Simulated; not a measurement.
# Capture of an electron: V_O(2) in Li₃VO₄

An O vacancy (V_O(2)) in Li₃VO₄ (Pmn2₁), in a supercell of 256 atoms. It takes up an electron and goes from charge +1 to 0, without light: the energy goes into the lattice (LDA curves).

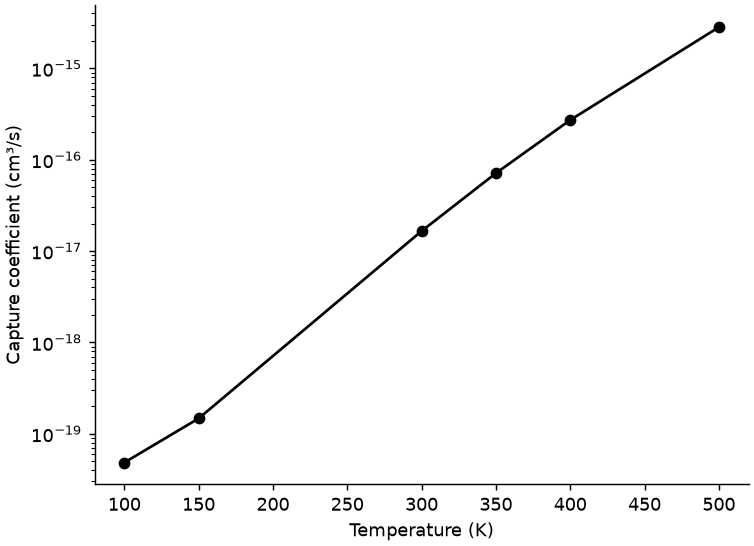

At 300 K the coefficient is 1.7 × 10⁻¹⁷ cm³/s. With 1 × 10¹⁶ such defects per cm³ a free electron would last about 6.0 s if nothing else caught it; capture with light isn't counted. From 100 to 500 K it changes by a factor of 59000, upwards, as is usual for capture by vibrations. Only one effective coordinate of the defect is counted, no long-range polar vibration of the host. In LDA each capture sets 1.42 eV free, which goes into vibrations; as the gap is too small there, the true figure may well be larger. Such rates depend exponentially on the curves, so errors of a power of ten or more are common, and a semilocal functional misplaces the level. Whether Li₃VO₄ takes this structure at room conditions isn't tested here.

Values given without a source come from calculations.

Wall times in the study that this comes from, which may hold more runs than are used here, on shared hosts:

| run | level | formula | atoms | charge | k-mesh | cutoff | hardware | runs | wall time |
| --- | --- | --- | --- | --- | --- | --- | --- | --- | --- |
| cell relaxation | LDA | Li3VO4 | 16 | 0 | 5×5×6 | 420 eV | 1 × NVIDIA GB200 with 12 threads of Arm Neoverse V2 | 1 | 6.4 s |
| SCF | LDA | Li3VO4; Li96V32O127 | 16 to 256 | 0 | 1×1×1 to 5×5×6 | 420 eV to 820 eV | 1 × NVIDIA GB200 with 12 threads of Arm Neoverse V2 | 6 | 1.6 to 8.6 s each |
| relaxation of atoms | LDA | Li3VO4; Li96V32O127 | 32 to 256 | 0 | 1×1×1 to 2×2×2 | 420 eV | 1 × NVIDIA GB200 with 12 threads of Arm Neoverse V2 | 4 | 2.3 to 16 s each |
| relaxation of atoms | LDA, spin-polarised | Li96V32O127 | 255 | +1 | 1×1×1 | 420 eV | 1 × NVIDIA GB200 with 12 threads of Arm Neoverse V2 | 1 | 20 s |
| SCF and fields at the nuclei | LDA, spin-polarised | Li96V32O127 | 255 | +1 | 1×1×1 | 420 eV | 1 × NVIDIA GB200 with 12 threads of Arm Neoverse V2 | 1 | 20 s |
| SCF and bands | LDA | Li3VO4 | 16 | 0 | 5×5×6 | 420 eV | 1 × NVIDIA GB200 with 12 threads of Arm Neoverse V2 | 2 | 3.4 to 4 s each |
| SCF, from a saved state | LDA, spin-polarised | Li96V32O127 | 255 | +1 | 1×1×1 | 420 eV | 1 × NVIDIA GB200 with 12 threads of Arm Neoverse V2 | 9 | 4.9 to 7.6 s each |
| SCF, from a saved state | LDA | Li96V32O127 | 255 | 0 | 1×1×1 | 420 eV to 820 eV | 1 × NVIDIA GB200 with 12 threads of Arm Neoverse V2 | 13 | 3.1 to 6.7 s each |
| SCF and states at listed k-points, from a saved state | LDA | Li3VO4 | 16 | 0 | 5×5×6 | 420 eV | 1 × NVIDIA GB200 with 12 threads of Arm Neoverse V2 | 1 | 2.3 s |
| capture-carriers (post-processing) | LDA | Li96V32O127 | 255 | 0 | – | – | 12 threads of Arm Neoverse V2 | 1 | 0.51 s |

Each time is that of one step. Some steps read the files of earlier runs, which need not all be listed here.
